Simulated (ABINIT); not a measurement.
**Run report: MnI2, hubbard response calculation (part 1 of 3)**

The run: hubbard response calculation of MnI2 (P-3m1, 3 atoms in the cell). Method and program: Kohn-Sham DFT of a periodic cell, LDA, DFT+U, JTH PAW LDA v2.0, spin-polarised (ABINIT 10.8.3).

The structure derives from an entry of the Crystallography Open Database.

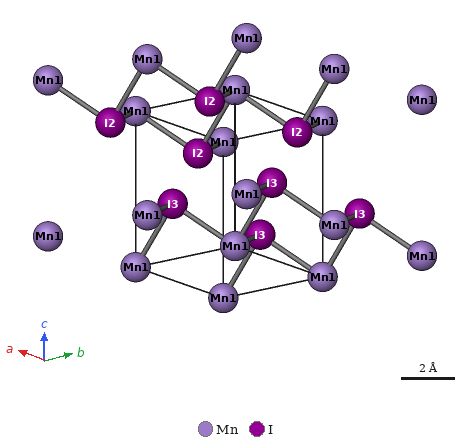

*The structure (ball-and-stick view of the cell of the calculation, repeated 2 × 2 × 1, seen at an oblique angle; atoms are numbered from 1 in the order of the input). An atom can appear more than once, as a periodic image.*

Summary

| quantity | value |
| --- | --- |
| outcome | converged |
| space group (tolerance 0.01 Å) | P-3m1 (164) |
| electrons treated | 29 |
| free energy | −3496.9459 eV |
| Fermi energy | −2.395 eV |
| gap on the k-point mesh | 0.87 eV |
| net moment of the cell | 5.00 μB |
| pressure | −3.93 GPa |
| largest force (length of the vector) | 0.637 eV/Å |
| hardware | 1 thread of Arm Neoverse V2, 24 GiB of memory available, shared host |
| wall time | 4.1 min |
| peak memory | 0.2 GiB |

Notes

Points of doubt noted for this run: cell small for linear response; cutoff too low for stress.

The input
```
# Datasets
ndtset 2

# Pseudopotentials
pp_dirpath "./"
pseudos "Mn.LDA_PW-JTH.xml, I.LDA_PW-JTH.xml"

# Structure
acell 3*1.0
rprim
     7.8612606784     0.0000000000     0.0000000000
    -3.9306303392     6.8080514532     0.0000000000
     0.0000000000     0.0000000000    12.8879321699
ntypat 2
znucl 25 53
natom 3
typat 1 2 2
xred
            0.0            0.0            0.0
            2/3            1/3            3/4
            1/3            2/3            1/4

# Plane-wave basis
ecut 22.0
pawecutdg 44.0

# k points
kptopt 2
ngkpt 4 4 2
nshiftk 1
shiftk 0.0 0.0 0.0

# Exchange and correlation
ixc 7

# Bands and occupations
nband 20
occopt 3
tsmear 0.05 eV

# Spin
nsppol 2
spinat
     0.0000000000     0.0000000000     4.0000000000
     0.0000000000     0.0000000000     0.0000000000
     0.0000000000     0.0000000000     0.0000000000
nsym 1

# DFT+U
usepawu 1
lpawu 2 -1
upawu 0.0 0.0 eV
jpawu 0.0 0.0 eV
dmatpuopt 3

# SCF cycle
nstep 120
tolvrs 1.0e-9

# Output
prteig 0
prtebands 0
prtden 0
prtwf 0

# Linear response
irdwfk 1
macro_uj 1
pawujat 1
pawujv1 -0.1 eV
pawujv2 0.1 eV
```

File gs.abi
```
# Pseudopotentials
pp_dirpath "./"
pseudos "Mn.LDA_PW-JTH.xml, I.LDA_PW-JTH.xml"

# Structure
acell 3*1.0
rprim
     7.8612606784     0.0000000000     0.0000000000
    -3.9306303392     6.8080514532     0.0000000000
     0.0000000000     0.0000000000    12.8879321699
ntypat 2
znucl 25 53
natom 3
typat 1 2 2
xred
            0.0            0.0            0.0
            2/3            1/3            3/4
            1/3            2/3            1/4

# Plane-wave basis
ecut 22.0
pawecutdg 44.0

# k points
kptopt 2
ngkpt 4 4 2
nshiftk 1
shiftk 0.0 0.0 0.0

# Exchange and correlation
ixc 7

# Bands and occupations
nband 20
occopt 3
tsmear 0.05 eV

# Spin
nsppol 2
spinat
     0.0000000000     0.0000000000     4.0000000000
     0.0000000000     0.0000000000     0.0000000000
     0.0000000000     0.0000000000     0.0000000000
nsym 1

# DFT+U
usepawu 1
lpawu 2 -1
upawu 0.0 0.0 eV
jpawu 0.0 0.0 eV
dmatpuopt 3

# SCF cycle
nstep 120
tolvrs 1.0e-9

# Output
prteig 0
prtebands 0
prtden 0
```

Command:
```bash
abinit gs.abi > log 2>&1
ln -s gso_WFK runi_DS1_WFK
ln -s gso_WFK runi_DS2_WFK
abinit run.abi > log 2>&1
lruj runo_DS1_LRUJ.nc runo_DS2_LRUJ.nc > lruj.log 2>&1
```

Log
```
.Version 10.8.3 of ABINIT
 DATASET    1 : space group P1 (#  1); Bravais aP (primitive triclinic)
================================================================================
 Values of the parameters that define the memory need for DATASET  1.
     intxc =       0    ionmov =       0      iscf =      17    lmnmax =      18
     lnmax =       6     mgfft =      60  mpssoang =       3    mqgrid =    3849
     natom =       3  nloc_mem =       2    nspden =       2   nspinor =       1
    nsppol =       2      nsym =       1    n1xccc =       1    ntypat =       2
    occopt =       3   xclevel =       1
       mpw =        3400          nfft =       77760          nkpt =          20
 PAW method is used; the additional fine FFT grid is defined by:
   mgfftf=        80    nfftf =    184320
================================================================================
================================================================================

 DATASET    2 : space group P1 (#  1); Bravais aP (primitive triclinic)
================================================================================
 Values of the parameters that define the memory need for DATASET  2.
     intxc =       0    ionmov =       0      iscf =      17    lmnmax =      18
     lnmax =       6     mgfft =      60  mpssoang =       3    mqgrid =    3849
     natom =       3  nloc_mem =       2    nspden =       2   nspinor =       1
    nsppol =       2      nsym =       1    n1xccc =       1    ntypat =       2
    occopt =       3   xclevel =       1
       mpw =        3400          nfft =       77760          nkpt =          20
 PAW method is used; the additional fine FFT grid is defined by:
   mgfftf=        80    nfftf =    184320
================================================================================
================================================================================

--------------------------------------------------------------------------------
------------- Echo of variables that govern the present computation ------------
--------------------------------------------------------------------------------
 -outvars: echo values of preprocessed input variables --------
            acell      1.0000000000E+00  1.0000000000E+00  1.0000000000E+00 Bohr
              amu      5.49380500E+01  1.26904470E+02
         atvshift1      -0.00367   -0.00367   -0.00367   -0.00367   -0.00367
                        -0.00367   -0.00367   -0.00367   -0.00367   -0.00367
                         0.00000    0.00000    0.00000    0.00000    0.00000
                         0.00000    0.00000    0.00000    0.00000    0.00000
                         0.00000    0.00000    0.00000    0.00000    0.00000
                         0.00000    0.00000    0.00000    0.00000    0.00000
         atvshift2       0.00367    0.00367    0.00367    0.00367    0.00367
                         0.00367    0.00367    0.00367    0.00367    0.00367
                         0.00000    0.00000    0.00000    0.00000    0.00000
                         0.00000    0.00000    0.00000    0.00000    0.00000
                         0.00000    0.00000    0.00000    0.00000    0.00000
                         0.00000    0.00000    0.00000    0.00000    0.00000
           diemix      4.50000000E-01
        dmatpuopt           3
             ecut      2.20000000E+01 Hartree
           irdwfk           1
              ixc           7
           jdtset        1    2
           kptopt           2
         kptrlatt        4    0    0      0    4    0      0    0    2
          kptrlen      2.57758643E+01
            lpawu           2      -1
         macro_uj        1
            natom           3
            nband          20
        natvshift        5
           ndtset           2
            ngfft          36      36      60
          ngfftdg          48      48      80
             nkpt          20
           nspden           2
           nsppol           2
            nstep         120
             nsym           1
           ntypat           2
           occopt           3
        pawecutdg      4.40000000E+01 Hartree
           pawujv1    -3.6749322176E-03 Hartree
           pawujv2     3.6749322176E-03 Hartree
           prtden           0
        prtebands           0
           prteig           0
            prtwf           0
            rprim      7.8612606784E+00  0.0000000000E+00  0.0000000000E+00
                      -3.9306303392E+00  6.8080514532E+00  0.0000000000E+00
                       0.0000000000E+00  0.0000000000E+00  1.2887932170E+01
          spgroup           1
           spinat      0.0000000000E+00  0.0000000000E+00  4.0000000000E+00
                       0.0000000000E+00  0.0000000000E+00  0.0000000000E+00
                       0.0000000000E+00  0.0000000000E+00  0.0000000000E+00
           tolvrs      1.00000000E-09
           tsmear      1.83746611E-03 Hartree
            typat      1  2  2
          usepawu           1
           useylm           1
           xangst      0.0000000000E+00  0.0000000000E+00  0.0000000000E+00
                       2.0799999986E+00  1.2008885591E+00  5.1149999965E+00
                      -6.7925005617E-18  2.4017771182E+00  1.7049999988E+00
            xcart      0.0000000000E+00  0.0000000000E+00  0.0000000000E+00
                       3.9306303392E+00  2.2693504844E+00  9.6659491274E+00
                      -1.2835965772E-17  4.5387009688E+00  3.2219830425E+00
             xred      0.0000000000E+00  0.0000000000E+00  0.0000000000E+00
                       6.6666666667E-01  3.3333333333E-01  7.5000000000E-01
                       3.3333333333E-01  6.6666666667E-01  2.5000000000E-01
            znucl       25.00000   53.00000

================================================================================

 chkinp: Checking input parameters for consistency, jdtset=   1.

 chkinp: Checking input parameters for consistency, jdtset=   2.

================================================================================
== DATASET  1 ==================================================================

--- !DatasetInfo
iteration_state: {dtset: 1, }
dimensions: {natom: 3, nkpt: 20, mband: 20, nsppol: 2, nspinor: 1, nspden: 2, mpw: 3400, }
cutoff_energies: {ecut:  22.0, pawecutdg:  44.0, }
electrons: {nelect:   2.90000000E+01, charge:   0.00000000E+00, occopt:   3.00000000E+00, tsmear:   1.83746611E-03, }
meta: {optdriver: 0, ionmov: 0, optcell: 0, iscf: 17, paral_kgb: 0, }
...

 Exchange-correlation functional for the present dataset will be:
  LDA: Perdew-Wang 92 LSD fit to Ceperley-Alder data - ixc=7
  J.P.Perdew and Y.Wang, PRB 45, 13244 (1992)

 Real(R)+Recip(G) space primitive vectors, cartesian coordinates (Bohr,Bohr^-1):
 R(1)=  7.8612607  0.0000000  0.0000000  G(1)=  0.1272061  0.0734425  0.0000000
 R(2)= -3.9306303  6.8080515  0.0000000  G(2)=  0.0000000  0.1468849  0.0000000
 R(3)=  0.0000000  0.0000000 12.8879322  G(3)=  0.0000000  0.0000000  0.0775920
 Unit cell volume ucvol=  6.8976042E+02 bohr^3
 Angles (23,13,12)=  9.00000000E+01  9.00000000E+01  1.20000000E+02 degrees

 Coarse grid specifications (used for wave-functions):

 getcut: wavevector=  0.0000  0.0000  0.0000  ngfft=  36  36  60
         ecut(hartree)=     22.000   => boxcut(ratio)=   2.16887

 Fine grid specifications (used for densities):

 getcut: wavevector=  0.0000  0.0000  0.0000  ngfft=  48  48  80
         ecut(hartree)=     44.000   => boxcut(ratio)=   2.04483

--- Pseudopotential description ------------------------------------------------
- pspini: atom type   1  psp file is ./Mn.LDA_PW-JTH.xml
 Pseudopotential format is: paw10
 basis_size (lnmax)=  6 (lmn_size= 18), orbitals=   0   0   1   1   2   2
 Spheres core radius: rc_sph= 2.11191681
 Shapefunction is SIN type: shapef(r)=[sin(pi*r/rshp)/(pi*r/rshp)]**2
 Radius for shape functions =  1.80270168
 Compensation charge density is not taken into account in XC energy/potential

- pspini: atom type   2  psp file is ./I.LDA_PW-JTH.xml
 Pseudopotential format is: paw10
 basis_size (lnmax)=  4 (lmn_size=  8), orbitals=   0   0   1   1
 Spheres core radius: rc_sph= 2.30022271
 Shapefunction is SIN type: shapef(r)=[sin(pi*r/rshp)/(pi*r/rshp)]**2
 Radius for shape functions =  2.10879093
 Compensation charge density is not taken into account in XC energy/potential

   5.60454726E+03                                ecore*ucvol(ha*bohr**3)
--------------------------------------------------------------------------------

-inwffil : will read wavefunctions from disk file runi_DS1_WFK

 ******************************************
 DFT+U Method used: FLL
 ******************************************

================================================================================

--- !BeginCycle
iteration_state: {dtset: 1, }
solver: {iscf: 17, nstep: 120, nline: 4, wfoptalg: 10, }
tolerances: {tolvrs: 1.00E-09, }
...

     iter   Etot(hartree)      deltaE(h)  residm     nres2   difmagsph maxmagsph
 ETOT  1  -128.52773475946    -1.285E+02 1.106E-05 5.213E-03 4.224E+00 4.224E+00
 ETOT  2  -128.52772125078     1.351E-05 5.032E-06 1.248E-03 2.527E-03 4.226E+00
 ETOT  3  -128.52771882087     2.430E-06 9.304E-06 1.061E-04 5.506E-04 4.225E+00
 ETOT  4  -128.52771854819     2.727E-07 3.631E-06 8.745E-06 3.080E-04 4.226E+00
 ETOT  5  -128.52771854002     8.169E-09 6.885E-06 2.631E-06 6.703E-05 4.226E+00
 ETOT  6  -128.52771856749    -2.747E-08 3.350E-06 1.005E-06 4.034E-05 4.226E+00
 ETOT  7  -128.52771857262    -5.131E-09 6.693E-06 5.816E-07 9.275E-06 4.226E+00
 ETOT  8  -128.52771858401    -1.139E-08 3.414E-06 2.326E-07 2.104E-05 4.226E+00
 ETOT  9  -128.52771858723    -3.221E-09 6.646E-06 1.498E-07 3.928E-06 4.226E+00
 ETOT 10  -128.52771859173    -4.493E-09 3.768E-06 2.778E-08 9.832E-06 4.226E+00
 ETOT 11  -128.52771859258    -8.549E-10 6.181E-06 6.833E-09 1.821E-06 4.226E+00
 ETOT 12  -128.52771859272    -1.375E-10 3.407E-06 4.549E-10 1.133E-06 4.226E+00

 At SCF step   12       nres2   =  4.55E-10 < tolvrs=  1.00E-09 =>converged.

 Cartesian components of stress tensor (hartree/bohr^3)
  sigma(1 1)=  1.31259853E-04  sigma(3 2)= -2.34341503E-11
  sigma(2 2)=  1.31259850E-04  sigma(3 1)=  2.38788625E-13
  sigma(3 3)=  1.40206429E-04  sigma(2 1)= -5.41410751E-12

--- !ResultsGS
iteration_state: {dtset: 1, }
comment   : Summary of ground state results
lattice_vectors:
- [  7.8612607,   0.0000000,   0.0000000, ]
- [ -3.9306303,   6.8080515,   0.0000000, ]
- [  0.0000000,   0.0000000,  12.8879322, ]
lattice_lengths: [   7.86126,    7.86126,   12.88793, ]
lattice_angles: [ 90.000,  90.000, 120.000, ] # degrees, (23, 13, 12)
lattice_volume:   6.8976042E+02
convergence: {deltae: -1.375E-10, res2:  4.549E-10, residm:  3.407E-06, diffor: null, }
etotal    :  -1.28527719E+02
entropy   :   0.00000000E+00
fermie    :  -8.88513039E-02
cartesian_stress_tensor: # hartree/bohr^3
- [  1.31259853E-04,  -5.41410751E-12,   2.38788625E-13, ]
- [ -5.41410751E-12,   1.31259850E-04,  -2.34341503E-11, ]
- [  2.38788625E-13,  -2.34341503E-11,   1.40206429E-04, ]
pressure_GPa:  -3.9495E+00
xred      :
- [  0.0000E+00,   0.0000E+00,   0.0000E+00, Mn]
- [  6.6667E-01,   3.3333E-01,   7.5000E-01,  I]
- [  3.3333E-01,   6.6667E-01,   2.5000E-01,  I]
cartesian_forces: # hartree/bohr
- [ -1.20581591E-09,  -1.55620846E-09,  -5.21867615E-09, ]
- [  2.47192804E-11,   7.58515249E-10,   1.24327529E-02, ]
- [  1.18109663E-09,   7.97693211E-10,  -1.24327476E-02, ]
force_length_stats: {min:   5.57766596E-09, max:   1.24327529E-02, mean:   8.28850203E-03, }
...

 Integrated electronic and magnetization densities in atomic spheres:
 ------------------------------------------------------------------------------------------------------------
 Radius=ratsph(iatom), smearing ratsm=  0.0000. Diff(up-dn)=approximate z local magnetic moment.
    Atom    Radius    up_density   dn_density  Total(up+dn)  Diff(up-dn)
    1 Mn   2.11192     8.584764     4.358944     12.943708     4.225820
    2  I   2.30022     2.049376     1.954878      4.004254     0.094498
    3  I   2.30022     2.049376     1.954878      4.004254     0.094498
 ------------------------------------------------------------------------------------------------------------
  Sum:                12.683516     8.268700     20.952216     4.414816
 Total magnetization (from the atomic spheres):                4.414816
 Total magnetization (exact up - dn):                          4.999956

 ---------- DFT+U DATA ---------------------------------------------------

 ====== For Atom     1, occupations for correlated orbitals. lpawu =   2

 Atom   1. Occ. for lpawu and for spin  1 =   4.44976
 Atom   1. Occ. for lpawu and for spin  2 =   0.26963
 => On atom   1,  local Mag. for lpawu is       -4.180128

 == Occupation matrix for correlated orbitals:

 Occupation matrix for spin  1
     0.88780    0.00000   -0.00000   -0.00914   -0.00000
     0.00000    0.89574   -0.00000    0.00000   -0.00914
    -0.00000   -0.00000    0.88267   -0.00000   -0.00000
    -0.00914    0.00000   -0.00000    0.89574    0.00000
    -0.00000   -0.00914   -0.00000    0.00000    0.88780

 Occupation matrix for spin  2
     0.04776   -0.00000   -0.00000   -0.04266    0.00000
    -0.00000    0.07854    0.00000   -0.00000   -0.04266
    -0.00000    0.00000    0.01703    0.00000   -0.00000
    -0.04266   -0.00000    0.00000    0.07854   -0.00000
     0.00000   -0.04266   -0.00000   -0.00000    0.04776

 ---------- calculate U, (J) start ----------

 All pawujat  ok and equal to   1
 macro_uj=1 and nspden=2: standard determination of Hubbard U-parameter

*********************************************************************
************************  Linear Response U  ************************

 Info printed for perturbed atom:    1

  Perturbations           Occupations
 --------------- -----------------------------
    alpha [eV]     Unscreened      Screened
 --------------- -----------------------------
   0.0000000000   4.7114234556   4.7114234556
  -0.1000000000   4.7190013102   4.7194001366

                    Scalar response functions:
                    Chi0 [eV^-1]:     -0.16840
                    Chi [eV^-1]:      -0.07977

 The scalar U from the two-point regression scheme is   6.59819 eV.
*********************************************************************
*********************************************************************
Note: For more reliable linear regressions of the response
matrices, it is advised that you have more than two points.
See the LRUJ protocol for more information.

 URES      ii    nat       r_max    U(J)[eV]   U_ASA[eV]   U_inf[eV]
 URES       1      1     0.00000     1.64955     1.26965     1.06035
 URES       2      8    15.59960     5.78360     4.45160     3.71778
 URES       3     27    17.93620     6.35412     4.89073     4.08452
 URES       4     64    31.19920     6.49511     4.99925     4.17515
 URES       5    125    33.56760     6.54540     5.03796     4.20748
 URES       6    216    46.79890     6.56764     5.05508     4.22177

 ---------- calculate U, (J) end --------------
```
